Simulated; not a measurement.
**C₄GeN₄O₄: one molecule under many settings**

Aim: run C₄GeN₄O₄ under a spread of inputs, and see what each costs and gives.

Computed with an electronic-structure code, Gaussian basis. Level: the settings change from run to run.

### Step 1. The geometry

The structure was relaxed beforehand with PBE0-D4 in a triple-zeta def2 set.

SMILES `O=C=[N][Ge]([N]=C=O)([N]=C=O)[N]=C=O`, 13 atoms, charge 0, spin multiplicity 1.

Atoms are counted from 1 here; the program's logs count them from 0.

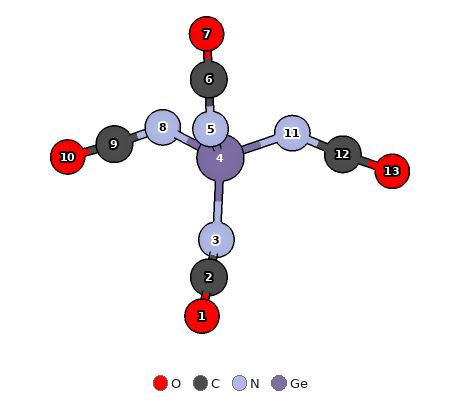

The structure; oxygen red, carbon dark grey, nitrogen light blue, germanium purple; atoms are numbered from 1 in the order of the file.

### Step 2. wB97/6-31G

Input file in.yaml:

```yaml
crystal:
  periodic: [false, false, false]
  atoms:
    - {symbol: O, position_ang: [-0.957413, 2.739736, 2.290370]}
    - {symbol: C, position_ang: [-0.953700, 1.734090, 1.716476]}
    - {symbol: N, position_ang: [-1.023437, 0.663526, 1.161568]}
    - {symbol: Ge, position_ang: [-0.039990, -0.199996, -0.076858]}
    - {symbol: N, position_ang: [1.351541, 0.849643, -0.535536]}
    - {symbol: C, position_ang: [2.285970, 0.780087, -1.296647]}
    - {symbol: O, position_ang: [3.206033, 0.790250, -2.000163]}
    - {symbol: N, position_ang: [-1.036461, -0.584196, -1.520635]}
    - {symbol: C, position_ang: [-2.048400, -0.164349, -2.025171]}
    - {symbol: O, position_ang: [-3.011335, 0.181256, -2.568793]}
    - {symbol: N, position_ang: [0.547066, -1.770890, 0.564997]}
    - {symbol: C, position_ang: [0.743695, -2.258212, 1.650589]}
    - {symbol: O, position_ang: [0.956932, -2.795546, 2.654605]}
basis:
  gaussian: {orbitals: 6-31G}
hamiltonian: {xc: {name: wB97}}
```

On the command line:

```console
dft run in.yaml --threads 4 --pin off --events-out ev --progress --plain --max-ram 66560MiB --backend cpu
```

Standard output:

```text
Functional definition: wB97
  name "wB97"
  cite "Chai & Head-Gordon, J. Chem. Phys. 128, 084106 (2008) doi:10.1063/1.2834918"
  cite "Becke, J. Chem. Phys. 107, 8554 (1997) doi:10.1063/1.475007"
  parameter omega = 0.4/bohr
  parameter cx1 = 1.13116
  parameter cx2 = -2.74915
  parameter cx3 = 12.0900
  parameter cx4 = -5.71642
  parameter css1 = -2.55352
  parameter css2 = 11.8926
  parameter css3 = -26.9452
  parameter css4 = 17.0927
  parameter cos1 = 3.99051
  parameter cos2 = -17.0066
  parameter cos3 = 1.07292
  parameter cos4 = 8.88211
  # The coefficients of nought are those of the uniform gas.
  exchange = spin_sum(e_x_unif_sr(omega)*poly(b97_u_x, 1, cx1, cx2, cx3, cx4)) + exact_x_lr(omega)
  correlation = spin_sum(e_c_pw_same_spin*poly(b97_u_same, 1, css1, css2, css3, css4))
      + integral(e_c_pw_opposite_spin*poly(b97_u_opposite, 1, cos1, cos2, cos3, cos4))
1962 factors; their error is unknown
562 factors; integrals over basis functions are off by at most 8.5e-6 eV
mean field evaluation 1: about -74785.0436 eV, gradient 8.8e1 eV
mean field evaluation 2: about -74785.1687 eV, gradient 9.5e1 eV
mean field evaluation 4: about -74799.6969 eV, gradient 5.8e0 eV
mean field evaluation 8: about -74799.7729 eV, gradient 1.9e-1 eV
mean field evaluation 16: about -74799.6701 eV, gradient 1.4e-4 eV
mean field -74799.67006885 eV, -2748.8371739928 hartree, gradient 5.0e-5 eV, S^2 0.000000; 0 other end points of the search recorded, 0 dependent functions left out
reference -74799.67005936 eV, -2748.8371736441 hartree; 58, 58 occupied and 79, 79 virtual orbitals, 1962 factors
Total energy: -74799.67005936 eV, -2748.8371736441 hartree
```

Wall time 4.5 s (4 threads of AMD EPYC 7R13, shared host).

### Step 3. RPA/def2-TZVPP

in.yaml: that of step 2 with these lines changed.

```diff
@@ -17,3 +17,4 @@
 basis:
-  gaussian: {orbitals: 6-31G}
-hamiltonian: {xc: {name: wB97}}
+  gaussian: {orbitals: def2-TZVPP}
+hamiltonian: {xc: {name: r2SCAN}}
+correlation: {method: rpa}
```

On the command line:

```console
dft run in.yaml --threads 4 --pin off --events-out ev --progress --plain --max-ram 66560MiB --backend cuda --devices 0, --max-vram 37GiB
```

Standard output:

```text
Functional definition: r2SCAN
  name "r2SCAN"
  cite "Furness, Kaplan, Ning, Perdew & Sun, J. Phys. Chem. Lett. 11, 8208 (2020) doi:10.1021/acs.jpclett.0c02405"
  cite "Furness, Kaplan, Ning, Perdew & Sun, J. Phys. Chem. Lett. 11, 9248 (2020) doi:10.1021/acs.jpclett.0c03077"
  parent r2scan
  parameter k0 = 0.174
  parameter k1 = 0.065
  parameter a1 = 4.9479
  exchange = r2scan_x(k0 = k0, k1 = k1, a1 = a1)
  correlation = r2scan_c
2738 factors; integrals over basis functions are off by at most 8.2e-4 eV
mean field evaluation 1: about -74792.3304 eV, gradient 1.2e2 eV
mean field evaluation 2: about -74792.3450 eV, gradient 1.2e2 eV
mean field evaluation 4: about -74813.8976 eV, gradient 2.8e1 eV
mean field evaluation 8: about -74815.2671 eV, gradient 6.0e-1 eV
mean field evaluation 16: about -74815.2699 eV, gradient 2.3e-3 eV
mean field -74815.26992302 eV, -2749.4104580597 hartree, gradient 5.3e-6 eV, S^2 0.000000; 0 other end points of the search recorded, 0 dependent functions left out
21 core orbitals not correlated: weight in the atoms' cores, before any rotation towards them, 1.000 or more for the frozen orbitals, at most 0.000 for the correlated occupied ones
reference -74679.40695763 eV, -2744.4175861727 hartree; 37, 37 occupied and 362, 362 virtual orbitals, 2738 factors
Total energy: -74775.34736312 eV, -2747.9433310437 hartree
```

It took 7.5 s on 1 × H100 (card shared with other runs) with 4 threads of AMD EPYC 7R13, shared host; peak host memory 1.9 GiB.

### Step 4. SPW92/pcseg-2

Options: charge -1, multiplicity 2, restricted open-shell orbitals, atoms shaken by 0.08 Å.

Input file in.yaml:

```yaml
crystal:
  periodic: [false, false, false]
  atoms:
    - {symbol: O, position_ang: [-0.958896, 2.760835, 2.339074]}
    - {symbol: C, position_ang: [-0.994616, 1.744067, 1.621668]}
    - {symbol: N, position_ang: [-1.164516, 0.750954, 1.190560]}
    - {symbol: Ge, position_ang: [0.012526, -0.206031, -0.071046]}
    - {symbol: N, position_ang: [1.338579, 0.884713, -0.606048]}
    - {symbol: C, position_ang: [2.329149, 0.794264, -1.206669]}
    - {symbol: O, position_ang: [3.078644, 0.761828, -2.113397]}
    - {symbol: N, position_ang: [-1.029109, -0.642167, -1.589486]}
    - {symbol: C, position_ang: [-1.973382, -0.188932, -1.908556]}
    - {symbol: O, position_ang: [-3.020381, 0.078122, -2.655048]}
    - {symbol: N, position_ang: [0.438816, -1.723763, 0.627869]}
    - {symbol: C, position_ang: [0.688585, -2.202009, 1.697156]}
    - {symbol: O, position_ang: [1.032987, -2.750054, 2.688463]}
basis:
  gaussian: {orbitals: pcseg-2}
total_charge: -1
magnetization: {spin_polarized: false, initial_magnetization: 1}
hamiltonian: {xc: {name: SPW92}}
```

Same command.

Standard output:

```text
Functional definition: SPW92
  name "SPW92"
  cite "Dirac, Proc. Camb. Phil. Soc. 26, 376 (1930) doi:10.1017/S0305004100016108"
  cite "Slater, Phys. Rev. 81, 385 (1951) doi:10.1103/PhysRev.81.385"
  cite "Perdew & Wang, Phys. Rev. B 45, 13244 (1992) doi:10.1103/PhysRevB.45.13244"
  exchange = slater_x
  correlation = pw_c
2236 factors; their error is unknown
mean field evaluation 1: about -74570.0340 eV, gradient 1.2e2 eV
mean field evaluation 2: about -74505.0890 eV, gradient 2.1e2 eV
mean field evaluation 4: about -74593.6308 eV, gradient 3.4e1 eV
mean field evaluation 8: about -74596.0776 eV, gradient 1.8e0 eV
mean field evaluation 16: about -74595.9578 eV, gradient 8.9e-2 eV
mean field evaluation 32: about -74593.9729 eV, gradient 1.1e1 eV
mean field evaluation 64: about -74545.2642 eV, gradient 1.3e2 eV
mean field evaluation 96: about -74579.3886 eV, gradient 2.2e1 eV
mean field -74595.95786048 eV, -2741.3508884165 hartree, gradient 5.5e-5 eV, S^2 0.750000; 6 other end points of the search recorded, 0 dependent functions left out
reference -74595.95791184 eV, -2741.3508903039 hartree; 59, 58 occupied and 344, 345 virtual orbitals, 2236 factors
Total energy: -74595.95791184 eV, -2741.3508903039 hartree
```

It took 15 s on 1 × H100 (card shared with other runs) with 4 threads of AMD EPYC 7R13, shared host; peak host memory 1.1 GiB.

### Step 5. r2SCANh/STO-3G

Options: a grid of angular degree 47.

Input file in.yaml:

```yaml
crystal:
  periodic: [false, false, false]
  atoms:
    - {symbol: O, position_ang: [-0.957413, 2.739736, 2.290370]}
    - {symbol: C, position_ang: [-0.953700, 1.734090, 1.716476]}
    - {symbol: N, position_ang: [-1.023437, 0.663526, 1.161568]}
    - {symbol: Ge, position_ang: [-0.039990, -0.199996, -0.076858]}
    - {symbol: N, position_ang: [1.351541, 0.849643, -0.535536]}
    - {symbol: C, position_ang: [2.285970, 0.780087, -1.296647]}
    - {symbol: O, position_ang: [3.206033, 0.790250, -2.000163]}
    - {symbol: N, position_ang: [-1.036461, -0.584196, -1.520635]}
    - {symbol: C, position_ang: [-2.048400, -0.164349, -2.025171]}
    - {symbol: O, position_ang: [-3.011335, 0.181256, -2.568793]}
    - {symbol: N, position_ang: [0.547066, -1.770890, 0.564997]}
    - {symbol: C, position_ang: [0.743695, -2.258212, 1.650589]}
    - {symbol: O, position_ang: [0.956932, -2.795546, 2.654605]}
basis:
  gaussian: {orbitals: STO-3G, final_grid: {core_spheres: 20, valence_spheres: 16, degree: 47}}
hamiltonian: {xc: {name: r2SCANh}}
output: {forces: true}
```

On the command line:

```console
dft run in.yaml --threads 4 --pin off --events-out ev --progress --plain --max-ram 66560MiB --backend cpu
```

Standard output:

```text
Functional definition: r2SCANh
  name "r2SCANh"
  cite "Bursch, Neugebauer, Ehlert & Grimme, J. Chem. Phys. 156, 134105 (2022) doi:10.1063/5.0086040"
  cite "Furness, Kaplan, Ning, Perdew & Sun, J. Phys. Chem. Lett. 11, 8208 (2020) doi:10.1021/acs.jpclett.0c02405"
  cite "Furness, Kaplan, Ning, Perdew & Sun, J. Phys. Chem. Lett. 11, 9248 (2020) doi:10.1021/acs.jpclett.0c03077"
  parent r2scan
  parameter a = 0.1
  parameter k0 = 0.174
  parameter k1 = 0.065
  parameter a1 = 4.9479
  exchange = (1 - a)*r2scan_x(k0 = k0, k1 = k1, a1 = a1) + a*exact_x
  correlation = r2scan_c
1048 factors; integrals over basis functions are off by at most 3.1e-5 eV
mean field evaluation 1: about -73897.2690 eV, gradient 8.6e1 eV
mean field evaluation 2: about -73892.6342 eV, gradient 9.3e1 eV
mean field evaluation 4: about -73912.9686 eV, gradient 2.8e1 eV
mean field evaluation 8: about -73915.0187 eV, gradient 1.1e-1 eV
mean field evaluation 16: about -73914.8435 eV, gradient 1.7e-4 eV
mean field -73914.84346976 eV, -2716.3203962333 hartree, gradient 4.1e-5 eV, S^2 0.000000; 0 other end points of the search recorded, 0 dependent functions left out
the calculation of the forces begins
reference -73914.84347392 eV, -2716.3203963862 hartree; 58, 58 occupied and 20, 20 virtual orbitals, 1048 factors
Total energy: -73914.84347392 eV, -2716.3203963862 hartree
Atom 0 at    -0.957413     2.739736     2.290370 Å, force    -0.182372     6.477011     3.816804 eV/Å
Atom 1 at    -0.953700     1.734090     1.716476 Å, force     0.480686    -2.788485    -1.948958 eV/Å
Atom 2 at    -1.023437     0.663526     1.161568 Å, force     0.846470    -4.591814    -3.251444 eV/Å
Atom 3 at    -0.039990    -0.199996    -0.076858 Å, force    -0.013668    -0.231453    -0.114532 eV/Å
Atom 4 at     1.351541     0.849643    -0.535536 Å, force    -4.748168    -0.893857     3.136750 eV/Å
Atom 5 at     2.285970     0.780087    -1.296647 Å, force    -2.786787    -0.556029     1.824389 eV/Å
Atom 6 at     3.206033     0.790250    -2.000163 Å, force     5.985977     0.230479    -4.480819 eV/Å
Atom 7 at    -1.036461    -0.584196    -1.520635 Å, force     4.629872    -0.994540     3.403050 eV/Å
Atom 8 at    -2.048400    -0.164349    -2.025171 Å, force     2.634192    -0.587626     1.898037 eV/Å
Atom 9 at    -3.011335     0.181256    -2.568793 Å, force    -6.169319     2.094449    -3.625437 eV/Å
Atom 10 at     0.547066    -1.770890     0.564997 Å, force    -1.354030     3.497089    -4.473837 eV/Å
Atom 11 at     0.743695    -2.258212     1.650589 Å, force    -0.748143     1.949980    -2.550692 eV/Å
Atom 12 at     0.956932    -2.795546     2.654605 Å, force     1.425291    -3.605205     6.366688 eV/Å
Dipole moment:     0.005664     0.027114     0.010526 e Å
```

Run time: 3 s. Hardware: 4 threads of AMD EPYC 7R13, shared host.

Largest force 7.520 eV/Å, dipole 0.14 D.

### Step 6. PBEsol/cc-pVTZ-DK

Set apart from the defaults: multiplicity 3, restricted open-shell orbitals, density fitting with cc-pVTZ-jkfit, high accuracy.

in.yaml: that of step 5 with these lines changed.

```diff
@@ -17,4 +17,5 @@
 basis:
-  gaussian: {orbitals: STO-3G, final_grid: {core_spheres: 20, valence_spheres: 16, degree: 47}}
-hamiltonian: {xc: {name: r2SCANh}}
-output: {forces: true}
+  gaussian: {orbitals: cc-pVTZ-DK, fitting: {mean_field: cc-pVTZ-jkfit}}
+magnetization: {spin_polarized: false, initial_magnetization: 2}
+hamiltonian: {xc: {name: PBEsol}}
+accuracy: high
```

On the command line:

```console
dft run in.yaml --threads 4 --pin off --events-out ev --progress --plain --max-ram 66560MiB --backend cuda --devices 0, --max-vram 37GiB
```

Standard output:

```text
Functional definition: PBEsol
  name "PBEsol"
  cite "Perdew et al., Phys. Rev. Lett. 100, 136406 (2008) doi:10.1103/PhysRevLett.100.136406"
  cite "Perdew, Burke & Ernzerhof, Phys. Rev. Lett. 77, 3865 (1996) doi:10.1103/PhysRevLett.77.3865"
  parent pbesol
  exchange = pbesol_x
  correlation = pbesol_c
1155 factors; integrals over basis functions are off by at most 7.0e-1 eV
mean field evaluation 1: about -75264.9017 eV, gradient 1.1e2 eV
mean field evaluation 2: about -75264.8970 eV, gradient 1.1e2 eV
mean field evaluation 4: about -75272.0238 eV, gradient 6.9e1 eV
mean field evaluation 8: about -75285.2521 eV, gradient 2.1e1 eV
mean field evaluation 16: about -75287.1626 eV, gradient 2.9e0 eV
mean field evaluation 32: about -75032.7429 eV, gradient 2.6e2 eV
mean field evaluation 64: about -75285.2987 eV, gradient 7.8e0 eV
mean field evaluation 96: about -75286.9917 eV, gradient 9.5e-2 eV
mean field evaluation 128: about -75286.8912 eV, gradient 2.5e-1 eV
mean field evaluation 160: about -75262.0481 eV, gradient 1.2e2 eV
mean field evaluation 192: about -75286.7077 eV, gradient 8.0e-1 eV
mean field -75287.19527554 eV, -2766.7533948824 hartree, gradient 2.1e-8 eV, S^2 2.000000; 11 other end points of the search recorded, 0 dependent functions left out
reference -75287.19527986 eV, -2766.7533950410 hartree; 59, 57 occupied and 344, 346 virtual orbitals, 1155 factors
Total energy: -75287.19527986 eV, -2766.7533950410 hartree
Relativity: scalar
```

It took 25 s on 1 × H100 (card shared with other runs) with 4 threads of AMD EPYC 7R13, shared host; peak host memory 1.2 GiB.

### Step 7. B3LYP5/aug-cc-pVDZ

in.yaml: that of step 6 with these lines changed.

```diff
@@ -17,5 +17,4 @@
 basis:
-  gaussian: {orbitals: cc-pVTZ-DK, fitting: {mean_field: cc-pVTZ-jkfit}}
-magnetization: {spin_polarized: false, initial_magnetization: 2}
-hamiltonian: {xc: {name: PBEsol}}
-accuracy: high
+  gaussian: {orbitals: aug-cc-pVDZ}
+hamiltonian: {xc: {name: B3LYP5}}
+output: {forces: true}
```

Same command.

Standard output:

```text
Functional definition: B3LYP5
  name "B3LYP5"
  cite "Stephens, Devlin, Chabalowski & Frisch, J. Phys. Chem. 98, 11623 (1994) doi:10.1021/j100096a001"
  cite "Becke, Phys. Rev. A 38, 3098 (1988) doi:10.1103/PhysRevA.38.3098"
  cite "Lee, Yang & Parr, Phys. Rev. B 37, 785 (1988) doi:10.1103/PhysRevB.37.785"
  cite "Vosko, Wilk & Nusair, Can. J. Phys. 58, 1200 (1980) doi:10.1139/p80-159"
  parameter a0 = 0.2
  parameter ax = 0.72
  parameter ac = 0.81
  exchange = (1 - a0 - ax)*slater_x + ax*b88_x + a0*exact_x
  correlation = (1 - ac)*vwn5_c + ac*lyp_c
3166 factors; integrals over basis functions are off by at most 7.0e-4 eV
mean field evaluation 1: about -74784.4101 eV, gradient 1.1e2 eV
mean field evaluation 2: about -74764.4529 eV, gradient 1.5e2 eV
mean field evaluation 4: about -74806.7535 eV, gradient 7.8e0 eV
mean field evaluation 8: about -74806.9107 eV, gradient 8.2e-1 eV
mean field evaluation 16: about -74806.9119 eV, gradient 4.9e-4 eV
mean field -74806.91194962 eV, -2749.1033082024 hartree, gradient 1.7e-5 eV, S^2 0.000000; 0 other end points of the search recorded, 0 dependent functions left out
the calculation of the forces begins
reference -74806.91239893 eV, -2749.1033247142 hartree; 58, 58 occupied and 254, 254 virtual orbitals, 3166 factors
Total energy: -74806.91239893 eV, -2749.1033247142 hartree
Atom 0 at    -0.957413     2.739736     2.290370 Å, force    -0.022674     1.095670     0.639493 eV/Å
Atom 1 at    -0.953700     1.734090     1.716476 Å, force     0.066235    -0.172150    -0.148083 eV/Å
Atom 2 at    -1.023437     0.663526     1.161568 Å, force    -0.338390    -0.628568    -0.099458 eV/Å
Atom 3 at    -0.039990    -0.199996    -0.076858 Å, force    -0.002893     0.016517     0.010921 eV/Å
Atom 4 at     1.351541     0.849643    -0.535536 Å, force    -0.348635     0.377327     0.488970 eV/Å
Atom 5 at     2.285970     0.780087    -1.296647 Å, force    -0.205545    -0.084101     0.109921 eV/Å
Atom 6 at     3.206033     0.790250    -2.000163 Å, force     1.004986     0.029287    -0.757782 eV/Å
Atom 7 at    -1.036461    -0.584196    -1.520635 Å, force     0.548784    -0.490009     0.008095 eV/Å
Atom 8 at    -2.048400    -0.164349    -2.025171 Å, force     0.183496    -0.004347     0.160078 eV/Å
Atom 9 at    -3.011335     0.181256    -2.568793 Å, force    -1.051769     0.359883    -0.609730 eV/Å
Atom 10 at     0.547066    -1.770890     0.564997 Å, force    -0.013340    -0.068365    -0.733724 eV/Å
Atom 11 at     0.743695    -2.258212     1.650589 Å, force    -0.058199     0.176369    -0.155377 eV/Å
Atom 12 at     0.956932    -2.795546     2.654605 Å, force     0.237943    -0.607513     1.086676 eV/Å
Dipole moment:    -0.009548    -0.051306    -0.021461 e Å
```

It took 7.5 s on 1 × H100 (card shared with other runs) with 4 threads of AMD EPYC 7R13, shared host.

Largest force 1.269 eV/Å, dipole 0.27 D.

### Step 8. BLYP/def2-TZVPP

Set apart from the defaults: D3(BJ) dispersion, the search for lower states set to light.

in.yaml: that of step 7 with these lines changed.

```diff
@@ -17,4 +17,5 @@
 basis:
-  gaussian: {orbitals: aug-cc-pVDZ}
-hamiltonian: {xc: {name: B3LYP5}}
+  gaussian: {orbitals: def2-TZVPP}
+hamiltonian: {xc: {name: BLYP}, dispersion: d3bj}
+scf: {lower_state_search: light}
 output: {forces: true}
```

Launched as before.

Standard output:

```text
Functional definition: BLYP
  name "BLYP"
  cite "Becke, Phys. Rev. A 38, 3098 (1988) doi:10.1103/PhysRevA.38.3098"
  cite "Lee, Yang & Parr, Phys. Rev. B 37, 785 (1988) doi:10.1103/PhysRevB.37.785"
  parameter beta = 0.0042
  parameter a = 0.04918
  parameter b = 0.132
  parameter c = 0.2533
  parameter d = 0.349
  exchange = b88_x(beta = beta)
  correlation = lyp_c(a = a, b = b, c = c, d = d)
2302 factors; their error is unknown
mean field evaluation 1: about -74790.9376 eV, gradient 1.4e2 eV
mean field evaluation 2: about -74733.2535 eV, gradient 2.2e2 eV
mean field evaluation 4: about -74822.4229 eV, gradient 2.3e1 eV
mean field evaluation 8: about -74823.3344 eV, gradient 7.2e-1 eV
mean field evaluation 16: about -74823.3150 eV, gradient 4.5e-3 eV
mean field -74823.31501492 eV, -2749.7061097337 hartree, gradient 3.6e-5 eV, S^2 0.000000; 0 other end points of the search recorded, 0 dependent functions left out
the calculation of the forces begins
reference -74823.31549699 eV, -2749.7061274495 hartree; 58, 58 occupied and 362, 362 virtual orbitals, 2302 factors
Total energy: -74824.19716068 eV, -2749.7385279927 hartree
Atom 0 at    -0.957413     2.739736     2.290370 Å, force    -0.014487     1.505069     0.865734 eV/Å
Atom 1 at    -0.953700     1.734090     1.716476 Å, force     0.053752    -0.495955    -0.322513 eV/Å
Atom 2 at    -1.023437     0.663526     1.161568 Å, force    -0.413278    -0.645727    -0.052396 eV/Å
Atom 3 at    -0.039990    -0.199996    -0.076858 Å, force    -0.010966    -0.011034     0.001904 eV/Å
Atom 4 at     1.351541     0.849643    -0.535536 Å, force    -0.337864     0.442419     0.518907 eV/Å
Atom 5 at     2.285970     0.780087    -1.296647 Å, force    -0.474204    -0.066608     0.326983 eV/Å
Atom 6 at     3.206033     0.790250    -2.000163 Å, force     1.376724     0.024468    -1.047247 eV/Å
Atom 7 at    -1.036461    -0.584196    -1.520635 Å, force     0.557959    -0.524236    -0.057878 eV/Å
Atom 8 at    -2.048400    -0.164349    -2.025171 Å, force     0.469498    -0.119343     0.310804 eV/Å
Atom 9 at    -3.011335     0.181256    -2.568793 Å, force    -1.436619     0.507149    -0.818907 eV/Å
Atom 10 at     0.547066    -1.770890     0.564997 Å, force     0.027146    -0.126017    -0.758191 eV/Å
Atom 11 at     0.743695    -2.258212     1.650589 Å, force    -0.118472     0.321188    -0.460121 eV/Å
Atom 12 at     0.956932    -2.795546     2.654605 Å, force     0.320813    -0.811372     1.492922 eV/Å
Dipole moment:    -0.007949    -0.044729    -0.018999 e Å
```

Wall time 7.5 s (1 × H100 (card shared with other runs) with 4 threads of AMD EPYC 7R13, shared host).

Largest force 1.736 eV/Å, dipole 0.24 D.

(Part 1 of 2 ends here.)
